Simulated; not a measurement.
# Collinear magnetic orders of hypothetical GdPd2N2, part 2 of 2

A self-consistent run ends on one state, which hangs on the start. Several orders of hypothetical GdPd2N2 are therefore started and their energies compared.

Plane-wave spin-polarised DFT; first run at LDA with U = 6 eV on Gd f; each input names its own settings.

So far: The structure; A first, coarse relaxation; Relaxation. The relaxed cell has a = 3.703, c = 9.570 Å (conventional setting).

In doubt: couplings from runs with rigid moments are approximate, which bears on exchange couplings and what follows from them.

## (4) Order 1, typed as ferro +

Level of this step: LDA with U = 6 eV on Gd f; plane-wave spin-polarised DFT, collinear, default PAW files, self-consistent single point.

The first start has every moment pointing the same way.

File input.yaml:

```yaml
crystal:
  lattice:
    - [-1.85165542, 1.85165542, 4.78510876]
    - [1.85165542, -1.85165542, 4.78510876]
    - [1.85165542, 1.85165542, -4.78510876]
  atoms:
    - { symbol: Gd, position: [0.0, 0.0, 0.0], spin: 7.0 }
    - { symbol: "N", position: [0.56682317, 0.56682317, 0.0] }
    - { symbol: "N", position: [0.43317683, 0.43317683, 0.0] }
    - { symbol: Pd, position: [0.25, 0.75, 0.5] }
    - { symbol: Pd, position: [0.75, 0.25, 0.5] }
magnetization:
  spin_polarized: true
kpoints:
  mp_grid: { grid: [12, 12, 12] }
hamiltonian:
  xc: lda
  hubbard: { sites: [{ species: Gd, l: f, u_eff: 6.0 }] }
scf:
  occupations: { method: fermi_dirac, width: 0.1 }
checkpoint:
  write: ground.run
  compress: false
  write_wavefunctions: false
  write_every: 100000
```

On the command line:

```sh
> dft run input.yaml --threads 2 --pin off --max-ram 5120MiB --backend cpu --events-out ev --progress --plain --runs-dir out
```

Numbers of over 12 decimals in the logs are rounded to 6 here.

Output:

```text
[...]
Crystal: 5 atoms, lattice volume = 65.625 Å³
Basis set: ecut = 420 eV, 1259 PW (Γ), FFT grids on a1+a3, a2+a3, a3
Bands: 43, of which v1, the nominal top of the filled ones, is band 32 counted from 1 (31 counted from 0)
Symmetry: 16 space group operations
[...]
k-points: 163 of 1728
[...]
Starting moments: Σ|m| = 7 μB on 1 of 5 sites
[...]
SCF iter   1: F=—  HF=-23579.680708 eV  |F-HF|=—  |Δ(HF+E_count)|=         —  Δρ=1.91e-1 (↑1.91e-1 ↓1.77e-1)  dr2=2.00e2  dr2_m=1.03e-1  M=7.301 μB ∫|m|=7.557 μB  β_m=0.30  ethr=3.10e-3  ⟨swp⟩=5.9  Hψ=47801  notcnv=0
[...]
SCF iter  12: F=-23563.736892 eV  HF=-23563.736892 eV  |F-HF|=5.46e-8  |Δ(HF+E_count)|=   8.68e-9  Δρ=3.86e-6 (↑3.86e-6 ↓3.69e-6)  dr2=6.16e-8  dr2_m=5.18e-10  M=7.133 μB ∫|m|=7.212 μB  ethr=1.56e-10  ⟨swp⟩=1.7  Hψ=38993  notcnv=0
SCF 1 converged in 12 iterations: F = -23563.736892 eV  dr2 = 6.16e-8
[...]
SCF converged after 12 iterations
Magnetization: 7.1334 μB (35.5667 up, 28.4333 down)
Absolute magnetization: 7.2134 μB (∫|ρ↑−ρ↓|, with the PAW one-centre terms)
[...]
Per-site moments (μB) at R_I (Å): [(6.989631, 1.111933), (-0.00876779, 0.527598), (-0.00876779, 0.527598), (0.00348474, 1.051817), (0.00348474, 1.051817)]
Free energy (F): -23563.736892 eV
[...]
Internal energy: -23563.651246 eV  (E = F + TS)
E sigma→0 (E₀):  -23563.694069 eV
Entropy (-TS):   -0.085645 eV (-17.129 meV/atom)
Fermi energy:    17.752375 eV
[...]
Occupation matrices written to <dir>
```

Elapsed: 38 s, on 2 threads of Arm Neoverse V1, shared host; peak memory 1 GiB; 73 s of CPU time.

The column dr2 measures how far the density is from self-consistency, as an energy; F and HF (Harris–Foulkes) agree once it is small.

Site moment by atom:

```tsv
atom	site moment (μB)
Gd1	6.99
N2	-0.01
N3	-0.01
Pd4	0.00
Pd5	0.00
```

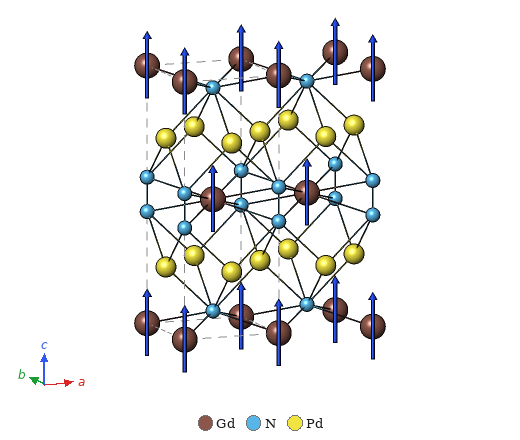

Site moment as arrows, the longest 6.99 μB. Up and down stand for the sign. Arrows give size and sign along the axis of quantisation, drawn up and down the page. 2×1×1 conventional cells are drawn. Some periodic images of atoms are drawn too.

The run ends ferromagnetic, with moments up to 6.99 μB.

## (5) Order 2, typed as antiferro q=(0,0,1/2) +−

Wavevectors q are in fractions of the reciprocal vectors of the first cell as typed.

Opposed moments come next; the k mesh has the same density, so that energies compare.

This order needs a doubled cell of 10 atoms.

input.yaml, the sections that differ from step 4:

```yaml
crystal:
  lattice:
    - [-1.85165542, 1.85165542, 4.78510876]
    - [1.85165542, -1.85165542, 4.78510876]
    - [3.70331084, 3.70331084, -9.57021752]
  atoms:
    - { symbol: Gd, position: [0.0, 0.0, 0.0], spin: 7.0 }
    - { symbol: Gd, position: [0.0, 0.0, 0.5], spin: -7.0 }
    - { symbol: "N", position: [0.56682317, 0.56682317, 0.0] }
    - { symbol: "N", position: [0.56682317, 0.56682317, 0.5] }
    - { symbol: "N", position: [0.43317683, 0.43317683, 0.0] }
    - { symbol: "N", position: [0.43317683, 0.43317683, 0.5] }
    - { symbol: Pd, position: [0.25, 0.75, 0.25] }
    - { symbol: Pd, position: [0.25, 0.75, 0.75] }
    - { symbol: Pd, position: [0.75, 0.25, 0.25] }
    - { symbol: Pd, position: [0.75, 0.25, 0.75] }
kpoints:
  mp_grid: { grid: [12, 12, 6] }
# magnetization, hamiltonian, scf, checkpoint: as in step 4
```

Output:

```text
[...]
Crystal: 10 atoms, lattice volume = 131.251 Å³
Basis set: ecut = 420 eV, 2559 PW (Γ), FFT grids on a1+a2+a3, a2, −a1+a2
Bands: 86, of which v1, the nominal top of the filled ones, is band 64 counted from 1 (63 counted from 0)
Symmetry: 8 space group operations
[...]
k-points: 154 of 864
[...]
Starting moments: Σ|m| = 14 μB on 2 of 10 sites
Starting magnetic order: antiferromagnet; a translation exchanges its spin sublattices: spin-degenerate at every k-point
[...]
SCF iter   1: F=—  HF=-47159.427168 eV  |F-HF|=—  |Δ(HF+E_count)|=         —  Δρ=1.84e-1 (↑1.84e-1 ↓1.84e-1)  dr2=3.98e2  dr2_m=2.22e-1  M=0.000 μB ∫|m|=15.134 μB  β_m=0.30  ethr=3.10e-3  ⟨swp⟩=5.8  Hψ=45470  notcnv=0  defer=38
[...]
SCF iter  13: F=-47127.474498 eV  HF=-47127.474498 eV  |F-HF|=4.87e-9  |Δ(HF+E_count)|=   1.80e-8  Δρ=1.06e-6 (↑1.06e-6 ↓1.06e-6)  dr2=5.89e-9  dr2_m=6.34e-11  M=0.000 μB ∫|m|=14.361 μB  ethr=7.59e-11  ⟨swp⟩=1.9  Hψ=33719  notcnv=0
SCF 1 converged in 13 iterations: F = -47127.474498 eV  dr2 = 5.89e-9
[...]
SCF converged after 13 iterations
Magnetization: 0.0000 μB (64.0000 up, 64.0000 down)
Absolute magnetization: 14.3675 μB (∫|ρ↑−ρ↓|, with the PAW one-centre terms)
[...]
Per-site moments (μB) at R_I (Å): [(6.982856, 1.111933), (-6.982856, 1.111933), (0.00420918, 0.527598), (-0.00420918, 0.527598), (0.00420918, 0.527598), (-0.00420918, 0.527598), (-7.202504122854813e-17, 1.051817), (5.044558649548924e-17, 1.051817), (2.44502925824038e-16, 1.051817), (-2.410109961030352e-16, 1.051817)]
Free energy (F): -47127.474498 eV
[...]
Internal energy: -47127.303214 eV  (E = F + TS)
E sigma→0 (E₀):  -47127.388856 eV
Entropy (-TS):   -0.171285 eV (-17.128 meV/atom)
Fermi energy:    17.744805 eV
[...]
Occupation matrices written to <dir>
```

Wall time 2.2 min (2 threads); peak memory 2.6 GiB.

Site moment by atom:

```tsv
atom	site moment (μB)
Gd1	6.98
Gd2	-6.98
N3	0.00
N4	0.00
N5	0.00
N6	0.00
Pd7	0.00
Pd8	0.00
Pd9	0.00
Pd10	0.00
```

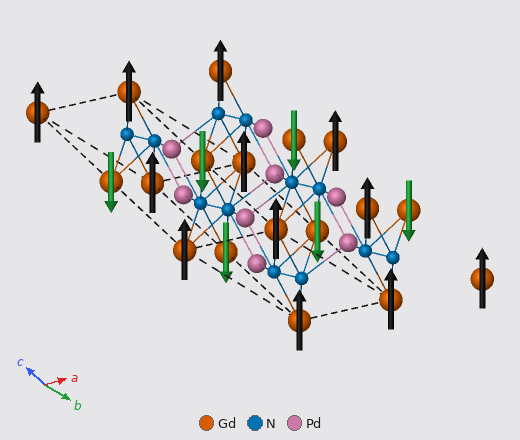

Site moment as arrows, the longest 6.98 μB. Up and down stand for the sign. Arrows give size and sign along the axis of quantisation, drawn up and down the page. The two directions have two colours. Bonds to atoms that aren't drawn are left out. 2×1×1 cells are drawn. Some periodic images of atoms are drawn too.

The run ends antiferromagnetic, with moments up to 6.98 μB, 0.0715 meV an atom below the first run in free energy.

## (6) Run 3 (antiferro q=(1/2,1/2,1/2) +−)

A self-consistent run from these starting moments shows which magnetic state they lead to.

This order needs a doubled cell of 10 atoms.

This run holds the same structure in another cell (a 5.455 → 10.910 Å, b 5.455 → 9.570 Å, c 10.910 → 3.703 Å, α 140.3 → 90.0°, β 140.3 → 70.2°, γ 57.4 → 28.7°).

input.yaml, the sections that differ from step 5:

```yaml
crystal:
  lattice:
    - [-3.70331084, 3.70331084, 9.57021752]
    - [0.0, 0.0, 9.57021752]
    - [0.0, 3.70331084, 0.0]
  atoms:
    - { symbol: Gd, position: [0.0, 0.0, 0.0], spin: 7.0 }
    - { symbol: Gd, position: [0.5, 0.0, 0.0], spin: -7.0 }
    - { symbol: "N", position: [0.0, 0.56682317, 0.0] }
    - { symbol: "N", position: [0.5, 0.56682317, 0.0] }
    - { symbol: "N", position: [0.0, 0.43317683, 0.0] }
    - { symbol: "N", position: [0.5, 0.43317683, 0.0] }
    - { symbol: Pd, position: [0.5, 0.75, 0.5] }
    - { symbol: Pd, position: [0.0, 0.75, 0.5] }
    - { symbol: Pd, position: [0.0, 0.25, 0.5] }
    - { symbol: Pd, position: [0.5, 0.25, 0.5] }
kpoints:
  mp_grid: { grid: [6, 12, 12] }
# magnetization, hamiltonian, scf, checkpoint: as in step 5
```

Output:

```text
[...]
Crystal: 10 atoms, lattice volume = 131.251 Å³
Basis set: ecut = 420 eV, 2543 PW (Γ), FFT grids on a1−a2−a3, a2, a3
Bands: 86, of which v1, the nominal top of the filled ones, is band 64 counted from 1 (63 counted from 0)
Symmetry: 16 space group operations
[...]
k-points: 100 of 864
[...]
Starting moments: Σ|m| = 14 μB on 2 of 10 sites
[...]
Free energy (F): -47127.478561 eV
[...]
Internal energy: -47127.306646 eV  (E = F + TS)
E sigma→0 (E₀):  -47127.392604 eV
Entropy (-TS):   -0.171915 eV (-17.191 meV/atom)
Fermi energy:    17.742366 eV
[...]
Occupation matrices written to <dir>
[key lines of the parts left out:]
SCF converged after 13 iterations
Magnetization: 0.0000 μB (64.0000 up, 64.0000 down)
```

The job ended after 2.3 min (2 threads; peak memory 1.9 GiB; 4.5 min of CPU time).

Site moment by atom:

```tsv
atom	site moment (μB)
Gd1	6.99
Gd2	-6.99
N3	0.01
N4	-0.01
N5	0.01
N6	-0.01
Pd7	0.00
Pd8	0.00
Pd9	0.00
Pd10	0.00
```

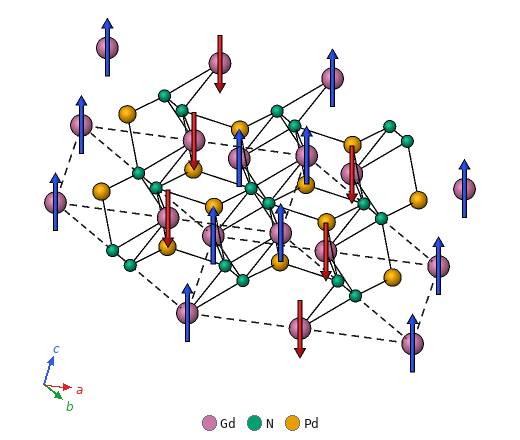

Site moment as arrows, the longest 6.99 μB. Up and down stand for the sign. Arrows give size and sign along the axis of quantisation, drawn up and down the page. The two directions have two colours. Bonds to atoms that aren't drawn are left out. 1×1×2 cells are drawn. Some periodic images of atoms are drawn too.

The run ends antiferromagnetic, with moments up to 6.99 μB, 0.478 meV an atom below the first run in free energy.

## (7) Order 4, typed as antiferro q=(0,1/2,0) +−

The density is converged from the given moments; the state reached depends on that start.

This order needs a doubled cell of 10 atoms.

This run holds the same structure in another cell (a 10.910 → 5.455 Å, b 9.570 → 10.910 Å, c 3.703 → 5.455 Å, α 90.0 → 140.3°, β 70.2 → 140.3°, γ 28.7 → 57.4°).

input.yaml, the sections that differ from step 6:

```yaml
crystal:
  lattice:
    - [-1.85165542, 1.85165542, 4.78510876]
    - [3.70331084, -3.70331084, 9.57021752]
    - [1.85165542, 1.85165542, -4.78510876]
  atoms:
    - { symbol: Gd, position: [0.0, 0.0, 0.0], spin: 7.0 }
    - { symbol: Gd, position: [0.0, 0.5, 0.0], spin: -7.0 }
    - { symbol: "N", position: [0.56682317, 0.283411585, 0.0] }
    - { symbol: "N", position: [0.56682317, 0.783411585, 0.0] }
    - { symbol: "N", position: [0.43317683, 0.216588415, 0.0] }
    - { symbol: "N", position: [0.43317683, 0.716588415, 0.0] }
    - { symbol: Pd, position: [0.25, 0.375, 0.5] }
    - { symbol: Pd, position: [0.25, 0.875, 0.5] }
    - { symbol: Pd, position: [0.75, 0.125, 0.5] }
    - { symbol: Pd, position: [0.75, 0.625, 0.5] }
kpoints:
  mp_grid: { grid: [12, 6, 12] }
# magnetization, hamiltonian, scf, checkpoint: as in step 6
```

Output:

```text
[...]
Crystal: 10 atoms, lattice volume = 131.251 Å³
Basis set: ecut = 420 eV, 2551 PW (Γ), FFT grids on a1+a3, a2+2a3, a3
Bands: 86, of which v1, the nominal top of the filled ones, is band 64 counted from 1 (63 counted from 0)
Symmetry: 4 space group operations
[...]
k-points: 242 of 864
[...]
Starting moments: Σ|m| = 14 μB on 2 of 10 sites
[...]
Free energy (F): -47127.476034 eV
[...]
Internal energy: -47127.303750 eV  (E = F + TS)
E sigma→0 (E₀):  -47127.389892 eV
Entropy (-TS):   -0.172284 eV (-17.228 meV/atom)
Fermi energy:    17.745002 eV
[...]
Occupation matrices written to <dir>
[key lines of the parts left out:]
SCF converged after 13 iterations
Magnetization: 0.0000 μB (64.0000 up, 64.0000 down)
```

Run time: 3.6 min. Hardware: 2 threads; peak memory 3.6 GiB.

The run ends antiferromagnetic, with moments up to 6.99 μB, 0.225 meV an atom below the first run in free energy.

## (8) The states side by side

Lowest of the starts tried; no proof of the ground state. The states reached:

```tsv
typed order	final state	order kept	energy over the lowest (meV an atom)	energy (meV a magnetic atom)	largest moment (μB)	net moment (μB a cell)	atoms
antiferro q=(1/2,1/2,1/2) +-	antiferromagnetic	yes	0	0	6.989	0	10
antiferro q=(0,1/2,0) +-	antiferromagnetic	yes	0.253	1.263	6.988	0	10
antiferro q=(0,0,1/2) +-	antiferromagnetic	yes	0.406	2.031	6.983	0	10
ferro +	ferromagnetic	yes	0.478	2.389	6.99	7.133	5
```

## (9) Against a Heisenberg model

Couplings from a run on the lowest state (rigid moments), for some of the shells:

```tsv
pair	distance (Å)	mean J (meV)	range within the shell (meV)
Gd–Gd	3.70	0.146	0
Gd–Gd	5.24	-0.0531	0
Gd–Gd	5.45	-0.0636	0
Gd–Gd	7.41	-0.0222	0
Gd–Gd	7.56	-0.0413	0
Gd–Gd	8.28	-0.0335	0
Gd–Gd	9.20	-0.0232	0
Gd–Gd	9.57	-0.0145	0
Gd–Gd	10.26	-0.0200	0
Gd–Gd	11.11	0.0283	0
```

With E = −Σ J e·e over ordered pairs, summed pair by pair out to 11.71 Å, the orders cost (meV a magnetic atom):

```tsv
typed order	self-consistent	from the couplings
antiferro q=(1/2,1/2,1/2) +-	0.0	0.0
antiferro q=(0,1/2,0) +-	1.3	1.4
antiferro q=(0,0,1/2) +-	2.0	1.8
ferro +	2.4	2.6
```

## (10) Outcome

| Property | Result |
| --- | --- |
| lowest state found | antiferromagnetic (typed antiferro q=(1/2,1/2,1/2) +−) |
| largest site moment in that state | 6.99 μB |
| net moment a cell in that state | 0 μB |
| next state | antiferromagnetic, 1.26 meV a magnetic atom higher |

**Reading.** Of the runs that finished, the antiferromagnetic state from the start «antiferro q=(1/2,1/2,1/2) +−» lies lowest, with moments up to 6.99 μB, 1.3 meV a magnetic atom below the next, another antiferromagnetic state. The two lowest states lie so close that the mesh, the functional or spin–orbit coupling could swap them. The moments on Gd change by no more than 1 % between the orders, so they keep their size. A coupling run on the lowest state with moments reads a negative rotation (-0.026 meV a cell at q = (0.14, 0.14, 0.00) of its cell, a point of a coarse mesh), so another order, collinear or not, may lie lower; for orders in the ranking the self-consistent energies outweigh this reading. The couplings rank the orders as the self-consistent runs do; the largest miss is 0.234 meV, on an order at 2.39 meV. Over both relaxations the volume changed by -19.8 %. The shortest Gd–Gd distance went from 4.00 to 3.70 Å.

What this leaves open: Only free energies at a smearing of 0.1 eV are compared; with states at the Fermi level the differences shift at zero width. Only the starts of this study were tried, which is no proof of the ground state: further patterns and wavevectors are not in the ranking. The 4f shell is half filled, so it carries no orbital moment to first order.

[Logs and program files are shortened in this print: banners, set-up blocks, solver, clock and traceback lines can be left out without a mark of their own.]

[Logs are printed without paths, hosts, clocks, repeated set-up lines and the standing remarks that a program may print on its own settings, such as how far it seeks lower states.]

[Hosts, paths, dates, database ids (printed as entryN), source tags and the programs' standing remarks are cut or masked in the printed files.]

[Where a cell is said to come from a database of computed structures, the database is the Materials Project.]
